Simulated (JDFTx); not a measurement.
# Geometry relaxation of MoRh (part 1 of 3)

- system: MoRh (P-6m2, 2 atoms in the cell)
- method: Kohn-Sham DFT of a periodic cell, r2SCAN, SG15-PBE-1.2, no spin polarisation (JDFTx 1.7.0 (patched build))

The structure derives from a Materials Project entry.

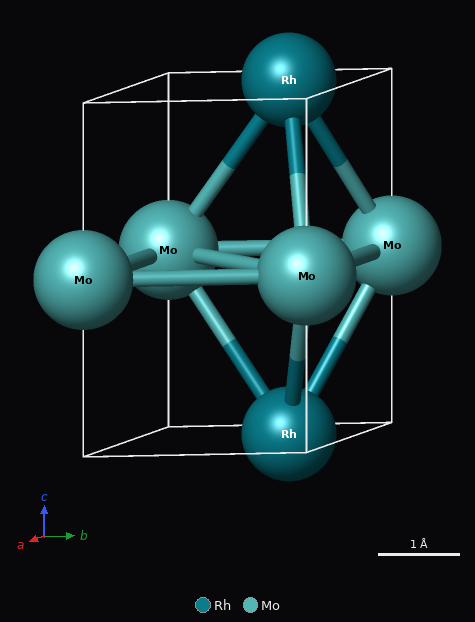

Fig. 1: The structure as given in the input (ball-and-stick view of the cell of the calculation, seen slightly off an axis). An atom can appear more than once, as a periodic image.

## Input
```
lattice \
    5.2826023094    -2.6413011547     0.0000000000 \
    0.0000000000     4.5748677980     0.0000000000 \
    0.0000000000     0.0000000000     8.3854083445
coords-type Cartesian
ion Rh    -0.0000000003     3.0499118655     0.0000000000 1
ion Mo     0.0000000000     0.0000000000     4.1927041722 1

ion-species pseudo/Rh.upf
ion-species pseudo/Mo.upf
elec-cutoff 40 320
elec-ex-corr mgga-x-r2scan mgga-c-r2scan
kpoint-folding 3 3 2
elec-smearing Fermi 0.0018374661
elec-n-bands 22
electronic-SCF nIterations 100 energyDiffThreshold 1e-09
electronic-minimize nIterations 30 energyDiffThreshold 1e-7
forces-output-coords Cartesian
lattice-minimize nIterations 40 energyDiffThreshold 1e-6

dump-name run.$VAR
dump End Ecomponents EigStats BandEigs Kpoints Forces Stress
```

Launched with:
```bash
jdftx -c 1 -i MoRh.in -o MoRh.out
```

## The program's output
```
*************** JDFTx 1.7.0 (patched build) ***************

Input parsed successfully to the following command list (including defaults):

basis kpoint-dependent
coords-type Cartesian
core-overlap-check vector
coulomb-interaction Periodic
davidson-band-ratio 1.1
dump End Forces BandEigs EigStats Ecomponents Stress Kpoints
dump-name run.$VAR
elec-cutoff 40 320
elec-eigen-algo Davidson
elec-ex-corr mgga-x-r2scan mgga-c-r2scan
elec-n-bands 22 1
elec-smearing Fermi 0.00183747
electronic-minimize  \
	dirUpdateScheme      FletcherReeves \
	linminMethod         DirUpdateRecommended \
	nIterations          30 \
	history              15 \
	knormThreshold       0 \
	maxThreshold         no \
	energyDiffThreshold  1e-07 \
	nEnergyDiff          2 \
	convergeAll          no \
	alphaTstart          1 \
	alphaTmin            1e-10 \
	updateTestStepSize   yes \
	alphaTreduceFactor   0.1 \
	alphaTincreaseFactor 3 \
	nAlphaAdjustMax      3 \
	wolfeEnergy          0.0001 \
	wolfeGradient        0.9 \
	abortOnFailedStep    no \
	fdTest               no
electronic-scf  \
	nIterations	100 \
	energyDiffThreshold	1e-09 \
	residualThreshold	1e-07 \
	mixFraction	0.5 \
	qMetric	0.8 \
	history	10 \
	nEigSteps	2 \
	eigDiffThreshold	1e-08 \
	mixedVariable	Density \
	qKerker	0.8 \
	qKappa	-1 \
	verbose	no \
	mixFractionMag	1.5
exchange-regularization WignerSeitzTruncated
fluid None
fluid-ex-corr lda-TF lda-PZ
fluid-gummel-loop 10 1.000000e-05
fluid-minimize  \
	dirUpdateScheme      PolakRibiere \
	linminMethod         DirUpdateRecommended \
	nIterations          100 \
	history              15 \
	knormThreshold       0 \
	maxThreshold         no \
	energyDiffThreshold  0 \
	nEnergyDiff          2 \
	convergeAll          no \
	alphaTstart          1 \
	alphaTmin            1e-10 \
	updateTestStepSize   yes \
	alphaTreduceFactor   0.1 \
	alphaTincreaseFactor 3 \
	nAlphaAdjustMax      3 \
	wolfeEnergy          0.0001 \
	wolfeGradient        0.9 \
	abortOnFailedStep    no \
	fdTest               no
fluid-solvent H2O 55.338 ScalarEOS \
	epsBulk 78.4 \
	pMol 0.92466 \
	epsInf 1.77 \
	Pvap 1.06736e-10 \
	sigmaBulk 4.62e-05 \
	Rvdw 2.61727 \
	Res 1.42 \
	tauNuc 343133 \
	poleEl 15 7 1
forces-output-coords Cartesian
ion Rh  -0.000000000300000   3.049911865499999   0.000000000000000 1
ion Mo   0.000000000000000   0.000000000000000   4.192704172200000 1
ion-species pseudo/Rh.upf
ion-species pseudo/Mo.upf
ion-width 0
ionic-minimize  \
	dirUpdateScheme      L-BFGS \
	linminMethod         DirUpdateRecommended \
	nIterations          0 \
	history              15 \
	knormThreshold       0.0001 \
	maxThreshold         no \
	energyDiffThreshold  1e-06 \
	nEnergyDiff          2 \
	convergeAll          no \
	alphaTstart          1 \
	alphaTmin            1e-10 \
	updateTestStepSize   yes \
	alphaTreduceFactor   0.1 \
	alphaTincreaseFactor 3 \
	nAlphaAdjustMax      3 \
	wolfeEnergy          0.0001 \
	wolfeGradient        0.9 \
	abortOnFailedStep    no \
	fdTest               no
kpoint   0.000000000000   0.000000000000   0.000000000000  1.00000000000000
kpoint-folding 3 3 2
latt-move-scale 1 1 1
latt-scale 1 1 1
lattice  \
	   5.282602309400000   -2.641301154700000    0.000000000000000  \
	   0.000000000000000    4.574867798000000    0.000000000000000  \
	   0.000000000000000    0.000000000000000    8.385408344500000
lattice-minimize  \
	dirUpdateScheme      L-BFGS \
	linminMethod         DirUpdateRecommended \
	nIterations          40 \
	history              15 \
	knormThreshold       0 \
	maxThreshold         no \
	energyDiffThreshold  1e-06 \
	nEnergyDiff          2 \
	convergeAll          no \
	alphaTstart          1 \
	alphaTmin            1e-10 \
	updateTestStepSize   yes \
	alphaTreduceFactor   0.1 \
	alphaTincreaseFactor 3 \
	nAlphaAdjustMax      3 \
	wolfeEnergy          0.0001 \
	wolfeGradient        0.9 \
	abortOnFailedStep    no \
	fdTest               no
lcao-params -1 1e-06 0.00183747
pcm-variant GLSSA13
perturb-minimize  \
	nIterations            0 \
	algorithm              MINRES \
	residualTol            0.0001 \
	residualDiffThreshold  0.0001 \
	CGBypass               no \
	recomputeResidual      no
spintype no-spin
subspace-rotation-factor 1 yes
symmetries automatic
symmetry-threshold 0.0001

---------- Setting up symmetries ----------

Found 24 point-group symmetries of the bravais lattice
Found 12 space-group symmetries with basis
Applied RMS atom displacement 1.73405e-10 bohrs to make symmetries exact.

---------- Initializing the Grid ----------
R =
[       5.2826      -2.6413            0  ]
[            0      4.57487            0  ]
[            0            0      8.38541  ]
unit cell volume = 202.652
G =
[    1.18941   0.686707         -0  ]
[          0    1.37341          0  ]
[          0         -0     0.7493  ]
Minimum fftbox size, Smin = [  44  44  68  ]
Chosen fftbox size, S = [  48  48  70  ]

---------- Initializing tighter grid for wavefunction operations ----------
R =
[       5.2826      -2.6413            0  ]
[            0      4.57487            0  ]
[            0            0      8.38541  ]
unit cell volume = 202.652
G =
[    1.18941   0.686707         -0  ]
[          0    1.37341          0  ]
[          0         -0     0.7493  ]
Minimum fftbox size, Smin = [  32  32  48  ]
Chosen fftbox size, S = [  32  32  48  ]

---------- Exchange Correlation functional ----------
Initialized LibXC exchange functional 'Re-regularized SCAN exchange by Furness et al'
Initialized LibXC correlation functional 'Re-regularized SCAN correlation by Furness et al'

---------- Setting up pseudopotentials ----------
Width of ionic core gaussian charges (only for fluid interactions / plotting) set to 0

Reading pseudopotential file 'pseudo/Rh.upf':
  'Rh' pseudopotential, 'PBE' functional
  Generated using ONCVPSP code by D. R. Hamann
  17 valence electrons, 0 orbitals, 6 projectors, 602 radial grid points, with lMax = 2
  Core radius for overlap checks: 2.30 bohrs.

Reading pseudopotential file 'pseudo/Mo.upf':
  'Mo' pseudopotential, 'PBE' functional
  Generated using ONCVPSP code by D. R. Hamann
  14 valence electrons, 0 orbitals, 6 projectors, 602 radial grid points, with lMax = 2
  Core radius for overlap checks: 2.33 bohrs.

Initialized 2 species with 2 total atoms.

Folded 1 k-points by 3x3x2 to 18 k-points.

---------- Setting up k-points, bands, fillings ----------
Adding inversion symmetry to k-mesh for non-inversion-symmetric unit cell.
Reduced to 6 k-points under symmetry.
Computing the number of bands and number of electrons
Calculating initial fillings.
nElectrons:  31.000000   nBands: 22   nStates: 6

----- Setting up reduced wavefunction bases (one per k-point) -----
average nbasis = 2450.611 , ideal nbasis = 2448.695

---------- Setting up ewald sum ----------
Optimum gaussian width for ewald sums = 2.087638 bohr.
Real space sum over 1521 unit cells with max indices [  6  6  4  ]
Reciprocal space sum over 2057 terms with max indices [  5  5  8  ]

---------- Allocating electronic variables ----------
Initializing wave functions:  (No orbitals for LCAO)  bandwidth-limited random numbers

--------- Lattice Minimization ---------

Setting the auxilliary hamiltonian equal to the subspace hamiltonian.

-------- Electronic minimization -----------
Will mix electronic and kinetic density at each iteration.
	FillingsUpdate:  mu: +1.658248476  nElectrons: 31.000000
	FillingsUpdate:  mu: +0.411458174  nElectrons: 31.000000
SCF: Cycle:  0   F: -167.803388500931533   dF: -4.060e+01   |Residual|: 1.279e+01   |deigs|: 2.143e+00
	FillingsUpdate:  mu: +0.455128054  nElectrons: 31.000000
SCF: Cycle:  1   F: -169.539731300176044   dF: -1.736e+00   |Residual|: 1.076e+01   |deigs|: 8.497e-01
	FillingsUpdate:  mu: +1.422599950  nElectrons: 31.000000
SCF: Cycle:  2   F: -126.077092525551734   dF: +4.346e+01   |Residual|: 2.099e+01   |deigs|: 1.783e+00
	FillingsUpdate:  mu: +0.836050879  nElectrons: 31.000000
SCF: Cycle:  3   F: -175.689640960129054   dF: -4.961e+01   |Residual|: 4.504e+00   |deigs|: 8.408e-01
	FillingsUpdate:  mu: +0.800966505  nElectrons: 31.000000
SCF: Cycle:  4   F: -176.929493604744266   dF: -1.240e+00   |Residual|: 2.197e+00   |deigs|: 3.598e-02
	FillingsUpdate:  mu: +0.764355533  nElectrons: 31.000000
SCF: Cycle:  5   F: -177.022071153507341   dF: -9.258e-02   |Residual|: 4.039e-01   |deigs|: 5.888e-02
	FillingsUpdate:  mu: +0.791341670  nElectrons: 31.000000
SCF: Cycle:  6   F: -176.547228832835401   dF: +4.748e-01   |Residual|: 1.280e+00   |deigs|: 4.680e-02
	FillingsUpdate:  mu: +0.757112414  nElectrons: 31.000000
SCF: Cycle:  7   F: -176.965661423212424   dF: -4.184e-01   |Residual|: 1.027e+00   |deigs|: 6.095e-02
	FillingsUpdate:  mu: +0.762031974  nElectrons: 31.000000
SCF: Cycle:  8   F: -176.938307518186548   dF: +2.735e-02   |Residual|: 9.762e-01   |deigs|: 6.189e-03
	FillingsUpdate:  mu: +0.765647746  nElectrons: 31.000000
SCF: Cycle:  9   F: -177.030101714159770   dF: -9.179e-02   |Residual|: 5.905e-01   |deigs|: 1.155e-02
	FillingsUpdate:  mu: +0.776511950  nElectrons: 31.000000
SCF: Cycle: 10   F: -177.103862556385963   dF: -7.376e-02   |Residual|: 1.277e-01   |deigs|: 1.255e-02
	FillingsUpdate:  mu: +0.779145034  nElectrons: 31.000000
SCF: Cycle: 11   F: -177.054470983730511   dF: +4.939e-02   |Residual|: 3.136e-01   |deigs|: 7.770e-03
	FillingsUpdate:  mu: +0.777934929  nElectrons: 31.000000
SCF: Cycle: 12   F: -177.110481386547150   dF: -5.601e-02   |Residual|: 5.388e-02   |deigs|: 4.258e-03
	FillingsUpdate:  mu: +0.774967365  nElectrons: 31.000000
SCF: Cycle: 13   F: -177.096161657918003   dF: +1.432e-02   |Residual|: 1.662e-01   |deigs|: 3.213e-03
	FillingsUpdate:  mu: +0.778892571  nElectrons: 31.000000
SCF: Cycle: 14   F: -177.109692323184646   dF: -1.353e-02   |Residual|: 5.519e-02   |deigs|: 3.158e-03
	FillingsUpdate:  mu: +0.778215168  nElectrons: 31.000000
SCF: Cycle: 15   F: -177.111143031926815   dF: -1.451e-03   |Residual|: 1.019e-02   |deigs|: 7.795e-04
	FillingsUpdate:  mu: +0.778215402  nElectrons: 31.000000
SCF: Cycle: 16   F: -177.111219047209175   dF: -7.602e-05   |Residual|: 4.472e-03   |deigs|: 1.351e-04
	FillingsUpdate:  mu: +0.778247709  nElectrons: 31.000000
SCF: Cycle: 17   F: -177.111225529290891   dF: -6.482e-06   |Residual|: 2.544e-03   |deigs|: 2.834e-05
	FillingsUpdate:  mu: +0.778317220  nElectrons: 31.000000
SCF: Cycle: 18   F: -177.111222555660646   dF: +2.974e-06   |Residual|: 3.901e-03   |deigs|: 7.555e-05
	FillingsUpdate:  mu: +0.778292380  nElectrons: 31.000000
SCF: Cycle: 19   F: -177.111228372710769   dF: -5.817e-06   |Residual|: 1.770e-03   |deigs|: 2.947e-05
	FillingsUpdate:  mu: +0.778278028  nElectrons: 31.000000
SCF: Cycle: 20   F: -177.111230005615738   dF: -1.633e-06   |Residual|: 1.275e-04   |deigs|: 2.348e-05
	FillingsUpdate:  mu: +0.778280701  nElectrons: 31.000000
SCF: Cycle: 21   F: -177.111230026270420   dF: -2.065e-08   |Residual|: 3.729e-05   |deigs|: 2.101e-06
	FillingsUpdate:  mu: +0.778282629  nElectrons: 31.000000
SCF: Cycle: 22   F: -177.111230026881117   dF: -6.107e-10   |Residual|: 3.511e-05   |deigs|: 1.502e-06
	FillingsUpdate:  mu: +0.778282569  nElectrons: 31.000000
SCF: Cycle: 23   F: -177.111230027728055   dF: -8.469e-10   |Residual|: 1.662e-05   |deigs|: 2.140e-07
SCF: Converged (|Delta E|<1.000000e-09 for 2 iters).

Setting wave functions to eigenvectors of Hamiltonian
# Lattice vectors:
R =
[       5.2826      -2.6413            0  ]
[            0      4.57487            0  ]
[            0            0      8.38541  ]
unit cell volume = 202.652

# Strain tensor in Cartesian coordinates:
[            0            0            0  ]
[            0            0            0  ]
[            0            0            0  ]

# Stress tensor in Cartesian coordinates [Eh/a0^3]:
[  6.55612e-05            0            0  ]
[            0  6.55612e-05            0  ]
[            0            0  0.000676283  ]

# Ionic positions in cartesian coordinates:
ion Rh  -0.000000000150000   3.049911865416667  -0.000000000025000 1
ion Mo  -0.000000000150000   0.000000000083333   4.192704172225000 1

# Forces in Cartesian coordinates:
force Rh   0.000000000000000  -0.000000000000000   0.000000000000000 1
force Mo   0.000000000000000  -0.000000000000000   0.000000000000000 1

# Energy components:
   Eewald =     -149.3796329025156524
       EH =       28.2145986577269667
     Eloc =      -98.6410235374793700
      Enl =        5.3566565685449046
      Exc =      -18.7923357877218535
       KE =       56.1320726307761362
-------------------------------------
     Etot =     -177.1096643706688951
       TS =        0.0015656570591573
-------------------------------------
        F =     -177.1112300277280553

LatticeMinimize: Iter:   0  F: -177.111230027728055  |grad|_K:  2.355e-02
```

Time and hardware: the r2SCAN cell relaxation behind this (2 atoms in its input) took 5.4 min (wall time) on one thread of Intel Xeon Platinum 8259CL (Skylake/Cascade Lake). The host was shared with other jobs, which can slow a run.
